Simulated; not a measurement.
**Single-point calculation, with input and output: TaO₃**

The run: single-point calculation of TaO₃ (Pm-3m, 4 atoms in the cell). Method and program: DFT r2SCAN, spin-orbit coupling, plane waves, PAW.

The structure derives from a Materials Project entry. It belongs to a series of runs on one base structure; here: spin orbit: on.

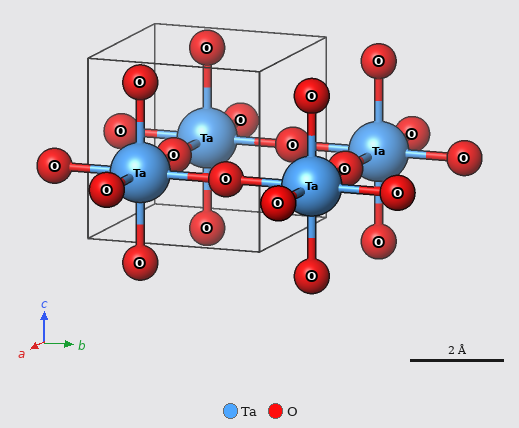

**Figure 1.** The structure (ball-and-stick view of the cell of the calculation, repeated 2 × 2 × 1, seen slightly off an axis). An atom can appear more than once, as a periodic image.

Input
```yaml
crystal:
  lattice:
    - [3.96034437, 0.0, 0.0]
    - [0.0, 3.96034437, 0.0]
    - [0.0, 0.0, 3.96034437]
  atoms:
    - { symbol: Ta, position: [0.5, 0.5, 0.5] }
    - { symbol: O, position: [0.0, 0.5, 0.5], spin: 0.39, spin_axis: [0.0, 0.0, 1.0] }
    - { symbol: O, position: [0.5, 0.5, 0.0], spin: 0.39, spin_axis: [0.0, 0.0, 1.0] }
    - { symbol: O, position: [0.5, 0.0, 0.5], spin: 0.39, spin_axis: [0.0, 0.0, 1.0] }
basis:
  ecutwfc: 500
kpoints:
  mp_grid: { grid: [10, 10, 10] }
hamiltonian:
  xc: r2scan
scf:
  occupations: { method: gaussian, width: 0.1 }
output:
  forces: true
  stress: true
  eigenvalues: true
  populations: true
magnetization:
  noncollinear: true
  spin_orbit: true
```

Launched with:
```bash
dft run input.yaml --threads 1 --pin off --max-ram 2560MiB --backend cpu --events-out ev --progress --plain --runs-dir out
```

Output
```
Engine: dft, x86_64-unknown-linux-gnu
Pseudopotentials: kind: paw_fr
Pseudopotential: Ta, paw_fr, valence charge 13, recommended cutoff 500 eV (meta_gga), Ta.paw#standard-fr
Pseudopotential: O, paw_fr, valence charge 6, recommended cutoff 500 eV (meta_gga), O.paw#standard-fr
Functional definition: r2SCAN
  parameter k0 = 0.174
  parameter k1 = 0.065
  parameter a1 = 4.9479
  exchange = r2scan_x(k0 = k0, k1 = k1, a1 = a1)
  correlation = r2scan_c
Crystal: 4 atoms, lattice volume = 62.115 Å³
Basis set: ecut = 500 eV, 1575 PW (Γ), exchange–correlation on 120×120×120 points (64 copies of the dense FFT grid, shifted against one another)
Bands: 40, of which v1, the nominal top of the filled ones, is band 31 counted from 1 (30 counted from 0)
Symmetry: 8 space group operations + 8 with time reversal
Magnetic group: BNS 123.345 (UNI 1005), of the structure as read, at distance tolerance 4.0e-5 Å
k-points: 126 of 1000 (time reversal used)
Projection manifold: j_resolved (fully-relativistic pseudo-atomic orbitals)
Non-local potential: Ta, projectors of the file, l = 0: 3, l = 1: 4, l = 2: 4, l = 3: 2
Non-local potential: O, projectors of the file, l = 0: 2, l = 1: 4, l = 2: 2
PAW form: soft (Blöchl's): semilocal exchange-correlation on the pseudo side does not see the compensation charge
PAW frozen core: Ta, regenerated for the run's functional (the file was generated under x = pbe(κ = 0.804, μ = 0.2195149727645171), c = pbe(β = 0.06672455060314922))
PAW frozen core: O, regenerated for the run's functional (the file was generated under x = pbe(κ = 0.804, μ = 0.2195149727645171), c = pbe(β = 0.06672455060314922))
PAW one-centre angular grid: Ta, 590 points (default); XC on 160 Gauss nodes
PAW one-centre angular grid: O, 302 points (default); XC on 160 Gauss nodes
Initial density: superposition of atomic densities (chi_scale 0.1, normalization cell, long waves kept (reshape's long-wave potential 0.00 eV rms))
Starting moments: Σ|m| = 1.17 μB on 3 of 4 sites
Initial wavefunctions: pseudopotential atomic-orbital guess
Functional: x = r2scan, c = r2scan; τ floored in thin density (d = 2e-4 eV/Å³)
SCF iter   1: F=—  HF=-11627.835920 eV  |F-HF|=—  |Δ(HF+E_count)|=         —  Δρ=5.89e-2  dr2=1.59e0  dr2_τ=8.42e-2  dr2_m=5.99e-2  ethr=3.10e-3  |M|=9.93e-1 ∫|m|=1.18e0 μB  |m|>n=0.0e0 m-floor=0.0e0 τ_xc=0.0e0  β_m=1.00  ⟨swp⟩=5.6  Hψ=23703  notcnv=0  defer=34
preconditioner: auto → Kerker (q_TF=auto, 2.430 Å⁻¹)  [metal: Δε(μ)=0.015 eV  Ē_g=12.277 eV  σ=0.100 eV  W_gap=0.09  n_scr=18 (ndim 8)  ℏωp=22.6 eV  f_vac=0.134  D(μ)=2.55/eV (n_scr^D=18)]
spin=Noncollinear: Kerker preconditioning applied to the charge; magnetization (m_x, m_y, m_z) channels mix plain (no charge-response kernel on spin).
SCF iter   2: F=—  HF=-11627.807368 eV  |F-HF|=—  |Δ(HF+E_count)|=   2.86e-2  Δρ=4.24e-2  dr2=7.90e-1  dr2_τ=1.25e-2  dr2_m=4.89e-3  ethr=3.10e-3  |M|=1.00e0 ∫|m|=1.26e0 μB  |m|>n=0.0e0 m-floor=0.0e0 τ_xc=6.0e-5  β_m=1.00  ⟨swp⟩=2.9  Hψ=9612  notcnv=0  defer=252  κ⁻¹=1.0e0(r=1)
SCF iter   3: F=—  HF=-11627.811090 eV  |F-HF|=—  |Δ(HF+E_count)|=   3.72e-3  Δρ=2.04e-2  dr2=2.15e-1  dr2_τ=4.22e-3  dr2_m=5.89e-4  ethr=2.55e-3  |M|=1.00e0 ∫|m|=1.30e0 μB  |m|>n=0.0e0 m-floor=0.0e0 τ_xc=1.7e-4  β_m=1.00  ⟨swp⟩=3.0  Hψ=8542  notcnv=0  defer=252  κ⁻¹=3.2e-2(r=2)
SCF iter   4: F=—  HF=-11627.803764 eV  |F-HF|=—  |Δ(HF+E_count)|=   7.33e-3  Δρ=6.98e-3  dr2=3.21e-2  dr2_τ=1.10e-3  dr2_m=6.51e-5  ethr=6.95e-4  |M|=1.00e0 ∫|m|=1.31e0 μB  |m|>n=0.0e0 m-floor=0.0e0 τ_xc=2.7e-4  β_m=1.00  ⟨swp⟩=3.0  Hψ=8978  notcnv=0  defer=252  κ⁻¹=5.4e-4(r=3)
SCF iter   5: F=—  HF=-11627.821689 eV  |F-HF|=—  |Δ(HF+E_count)|=   1.79e-2  Δρ=5.68e-3  dr2=1.78e-2  dr2_τ=4.12e-4  dr2_m=3.26e-5  ethr=1.04e-4  |M|=1.00e0 ∫|m|=1.31e0 μB  |m|>n=0.0e0 m-floor=0.0e0 τ_xc=3.4e-4  β_m=1.00  ⟨swp⟩=2.7  Hψ=8837  notcnv=0  defer=252  κ⁻¹=7.4e-5(r=4)
SCF iter   6: F=—  HF=-11627.823098 eV  |F-HF|=—  |Δ(HF+E_count)|=   1.41e-3  Δρ=2.73e-3  dr2=2.84e-3  dr2_τ=2.64e-4  dr2_m=1.64e-5  ethr=5.74e-5  |M|=1.00e0 ∫|m|=1.31e0 μB  |m|>n=0.0e0 m-floor=0.0e0 τ_xc=3.9e-4  β_m=1.00  ⟨swp⟩=2.0  Hψ=8178  notcnv=0  defer=252  κ⁻¹=3.1e-5(r=5)
SCF iter   7: F=—  HF=-11627.827072 eV  |F-HF|=—  |Δ(HF+E_count)|=   3.97e-3  Δρ=6.55e-4  dr2=2.38e-4  dr2_τ=1.58e-5  dr2_m=9.73e-6  ethr=9.16e-6  |M|=1.00e0 ∫|m|=1.32e0 μB  |m|>n=0.0e0 m-floor=0.0e0 τ_xc=4.3e-4  β_m=1.00  ⟨swp⟩=2.0  Hψ=7421  notcnv=0  defer=252  κ⁻¹=3.8e-6(r=6)
SCF iter   8: F=—  HF=-11627.828108 eV  |F-HF|=—  |Δ(HF+E_count)|=   1.04e-3  Δρ=3.75e-4  dr2=2.92e-5  dr2_τ=3.58e-6  dr2_m=5.06e-6  ethr=7.68e-7  |M|=1.00e0 ∫|m|=1.32e0 μB  |m|>n=0.0e0 m-floor=0.0e0 τ_xc=4.6e-4  β_m=1.20  ⟨swp⟩=2.0  Hψ=7631  notcnv=0  defer=252
Mixer restart at iter 8: flushing history
spin-set hold released at iteration 8 (site moments contracting): the magnetisation degrees of freedom join the quasi-Newton model from the next iteration; the mixer history was flushed
SCF iter   9: F=—  HF=-11627.828653 eV  |F-HF|=—  |Δ(HF+E_count)|=   5.45e-4  Δρ=2.82e-4  dr2=1.90e-5  dr2_τ=1.36e-6  dr2_m=1.34e-6  ethr=9.43e-8  |M|=1.00e0 ∫|m|=1.32e0 μB  |m|>n=0.0e0 m-floor=0.0e0 τ_xc=4.8e-4  β_m=1.20  ⟨swp⟩=2.0  Hψ=6653  notcnv=0  defer=252  κ⁻¹=1.0e0(r=1)
SCF iter  10: F=—  HF=-11627.829318 eV  |F-HF|=—  |Δ(HF+E_count)|=   6.65e-4  Δρ=1.01e-4  dr2=4.81e-6  dr2_τ=1.01e-7  dr2_m=6.02e-8  ethr=6.13e-8  |M|=1.00e0 ∫|m|=1.33e0 μB  |m|>n=0.0e0 m-floor=0.0e0 τ_xc=5.3e-4  β_m=1.20  ⟨swp⟩=2.0  Hψ=7727  notcnv=0  defer=252  κ⁻¹=1.0e-1(r=2)
SCF iter  11: F=—  HF=-11627.829382 eV  |F-HF|=—  |Δ(HF+E_count)|=   6.38e-5  Δρ=5.32e-5  dr2=8.39e-7  dr2_τ=4.87e-8  dr2_m=3.85e-8  ethr=1.55e-8  |M|=1.00e0 ∫|m|=1.33e0 μB  |m|>n=0.0e0 m-floor=0.0e0 τ_xc=5.6e-4  β_m=1.20  ⟨swp⟩=3.5  Hψ=10858  notcnv=0  defer=252  κ⁻¹=1.5e-2(r=3)
SCF iter  12: F=—  HF=-11627.829387 eV  |F-HF|=—  |Δ(HF+E_count)|=   5.96e-6  Δρ=3.56e-5  dr2=2.36e-7  dr2_τ=1.86e-8  dr2_m=5.34e-9  ethr=2.71e-9  |M|=1.00e0 ∫|m|=1.33e0 μB  |m|>n=0.0e0 m-floor=0.0e0 τ_xc=5.5e-4  β_m=1.20  ⟨swp⟩=2.0  Hψ=7617  notcnv=0  defer=252  κ⁻¹=4.8e-3(r=4)
SCF iter  13: F=—  HF=-11627.829397 eV  |F-HF|=—  |Δ(HF+E_count)|=   9.64e-6  Δρ=1.18e-5  dr2=3.68e-8  dr2_τ=1.41e-9  dr2_m=3.55e-9  ethr=3.23e-10  |M|=1.00e0 ∫|m|=1.33e0 μB  |m|>n=0.0e0 m-floor=0.0e0 τ_xc=5.5e-4  β_m=1.20  ⟨swp⟩=11.4  Hψ=25180  notcnv=0  κ⁻¹=2.7e-3(r=5)
SCF iter  14: F=-11627.829398 eV  HF=-11627.829398 eV  |F-HF|=3.41e-8  |Δ(HF+E_count)|=   1.19e-6  Δρ=5.01e-6  dr2=8.96e-9  dr2_τ=5.36e-10  dr2_m=2.83e-10  ethr=1.19e-10  |M|=1.00e0 ∫|m|=1.33e0 μB  |m|>n=0.0e0 m-floor=0.0e0 τ_xc=5.5e-4  ⟨swp⟩=5.7  Hψ=19285  notcnv=0
SCF 1 converged in 14 iterations: F = -11627.829398 eV  dr2 = 8.96e-9
  greatest PAW one-centre occupation: 0.998 electrons in one spin orbital (limit 2), on the Ta atom at site 0 (counted from 0), in its partial waves of l = 0
```

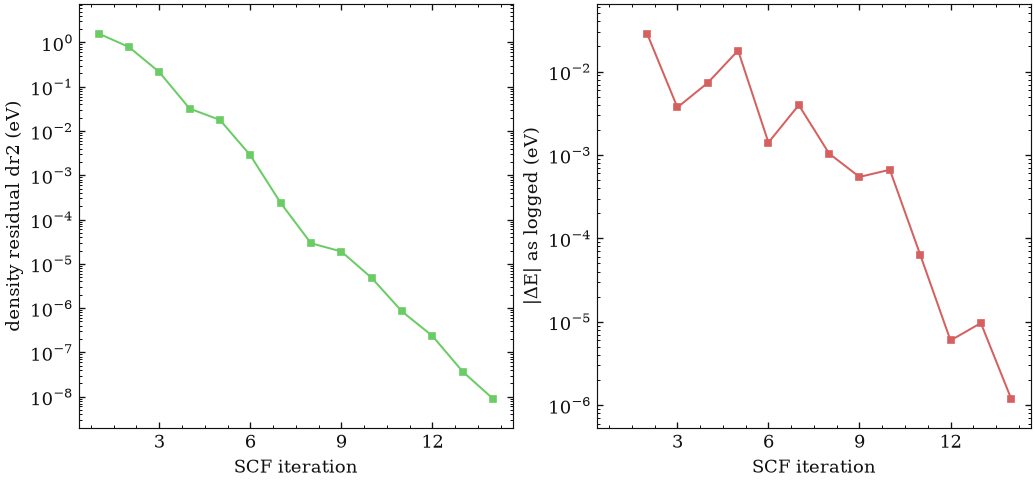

**Figure 2.** Convergence of the self-consistent field: density residual dr2 and size of the energy change against the SCF iteration. The residual falls at every step.

```
SCF converged after 14 iterations
Stability not checked: this state was not tested for a lower state beside it, because the mixer in use, unlike msr1, does not test its closes by its own steps (another_mixer; see scf.mixing.algorithm and scf.lower_state_search)
Magnetization: |M| = 1.0003 μB,  M = (-0.0000, -0.0000, +1.0003) μB
Absolute magnetization: 1.3270 μB (∫|m|, with the PAW one-centre terms)
  site 0: m = (+0.0000, -0.0000, -0.0611) μB, |m| = 0.0611 μB  (R = 0.82 Å)
  site 1: m = (-0.0000, +0.0000, +0.3517) μB, |m| = 0.3517 μB  (R = 0.82 Å)
  site 2: m = (-0.0000, -0.0000, +0.3519) μB, |m| = 0.3519 μB  (R = 0.82 Å)
  site 3: m = (+0.0000, -0.0000, +0.3517) μB, |m| = 0.3517 μB  (R = 0.82 Å)
Free energy (F): -11627.829398 eV
Harris-Foulkes:  -11627.829398 eV  (|F-HF|=3.41e-8)
Internal energy: -11627.817852 eV  (E = F + TS)
E sigma→0 (E₀):  -11627.823625 eV
Entropy (-TS):   -0.011546 eV (-2.887 meV/atom)
Fermi energy:    3.761452 eV
--- Per-component energies (eV) ---
  E_band       = -381.940080
  E_kinetic    = 883.677687
  E_local      = -2571.999004  (includes V_loc(G=0)·N_el)
  E_nonlocal   = 153.381975
  E_hartree    = 941.702872
  E_xc         = -419.744542
  E_vxc        = -532.849504  (∫ρ·V_xc dr)
  E_paw        = -8874.787231  (= ΣΔE_a)
  E_vpaw       = -229.424368  (= ΣTr[D̂ρ^β])
  E_aug_tail   = 0.003088  (compensation charges beyond the density's cutoff)
  E_vtau       = 31.860063  (kinetic-family band-sum trace: ∫τ·v_τ [+ j·A + Jᵃ·Aᵃ] dr)
  E_ewald      = -1739.173883
  E_core_change = -0.878814  (= ΣΔE_core)
  E_smearing   = -0.011546  (= −TS)
  E_closure    = 0.000000  (closes the sum)
  Σ components = -11627.829398   (vs F -11627.829398, Δ=0.00e0)
--- Forces (eV/Å), atoms counted from 1 ---
  atom   1  Ta    -0.00000000     0.00000000     0.00000000
  atom   2  O     -0.00000000     0.00000000     0.00000000
  atom   3  O     -0.00000000     0.00000000     0.00000000
  atom   4  O      0.00000000    -0.00000000     0.00000000
  max |Σ_I F_I| component: 1.08e-18 eV/Å
--- Stress (GPa, compression-positive) ---
       -5.029842       0.000000       0.000000
        0.000000      -5.029842       0.000000
        0.000000       0.000000      -5.028346
  P = ⅓ Tr σ = -5.0293 GPa (-50.293 kbar)
--- Band table (eV; the first three rows and the last of 126) ---
  k-point 0: bands = ["-65.2015", "-65.1303", "-37.3681", "-37.3371", "-28.7511", "-28.7143", "-28.6776", "-28.6411", "-15.1026", "-14.4857", "-14.4851", "-14.4083", "-13.7466", "-13.7464", "0.6658", "0.7902", "1.2679", "1.5306", "1.6965", "1.8448", "2.4308", "2.4365", "2.4418", "2.7011", "2.7718", "2.8422", "3.4367", "3.4502", "3.4559", "3.4610", "3.4741", "3.5078", "6.7802", "6.8267", "6.8814", "6.9570", "7.3248", "7.3808", "10.8714", "10.9508"]
  k-point 1: bands = ["-65.2015", "-65.1303", "-37.3693", "-37.3382", "-28.7506", "-28.7245", "-28.6889", "-28.6406", "-15.0603", "-14.4838", "-14.4242", "-14.3643", "-13.7450", "-13.6837", "0.6317", "0.6535", "1.2608", "1.4682", "1.4919", "1.8432", "2.3235", "2.3445", "2.4154", "2.4613", "2.6573", "2.8077", "3.2132", "3.2227", "3.2780", "3.4306", "3.4414", "3.4950", "6.8687", "7.0023", "7.1066", "7.2129", "7.5242", "7.5931", "11.0220", "11.1121"]
  k-point 2: bands = ["-65.2013", "-65.1302", "-37.3723", "-37.3412", "-28.7509", "-28.7493", "-28.7181", "-28.6392", "-14.9792", "-14.4804", "-14.2782", "-14.2229", "-13.7412", "-13.4774", "0.0998", "0.3068", "1.0103", "1.2340", "1.4242", "1.8355", "1.9515", "2.0083", "2.0922", "2.3608", "2.6212", "2.7588", "2.7709", "2.7977", "2.8671", "3.3653", "3.4442", "3.4983", "6.9193", "7.0921", "7.8380", "7.8556", "8.1731", "8.1853", "11.4166", "11.4266"]
  k-point 125: bands = ["-65.2000", "-65.1287", "-37.4033", "-37.3731", "-28.8981", "-28.8664", "-28.8349", "-28.8035", "-13.6729", "-13.5281", "-13.2692", "-12.7466", "-12.6015", "-12.4877", "-1.9012", "-1.9012", "-1.7337", "-1.7330", "-1.6929", "-1.5218", "-0.6433", "-0.6237", "-0.6025", "-0.0663", "-0.0384", "-0.0133", "3.3644", "3.3717", "3.3775", "4.4883", "4.4946", "4.5009", "10.8635", "10.9129", "10.9737", "11.0524", "11.4644", "11.5230", "13.4670", "13.4859"]
--- Löwdin populations: 4 sites ---
  site symbol       q [e]
     0     Ta     11.1162
     1      O      6.5835
     2      O      6.5834
     3      O      6.5835
  spilling = 0.004301 (of n_electrons = 31.000000)
```

Results in brief

- outcome: converged
- space group (tolerance 0.01 Å): Pm-3m (221)
- electrons treated: 31
- free energy: −11627.8294 eV
- Fermi energy: 3.761 eV
- gap on the k-point mesh: none (metallic)
- net moment of the cell: 1.00 μB
- integrated absolute moment: 1.33 μB
- pressure: −5.03 GPa
- largest force (length of the vector): under 0.001 eV/Å
- hardware: 1 thread of AMD EPYC (Zen 5), 32 GiB of memory available, shared host
- wall time: 81 s
- peak memory: 1 GiB

The electronic state found may not be the lowest one. The cell is under a tension of 5.0 GPa at this level, so it is not at its equilibrium volume.
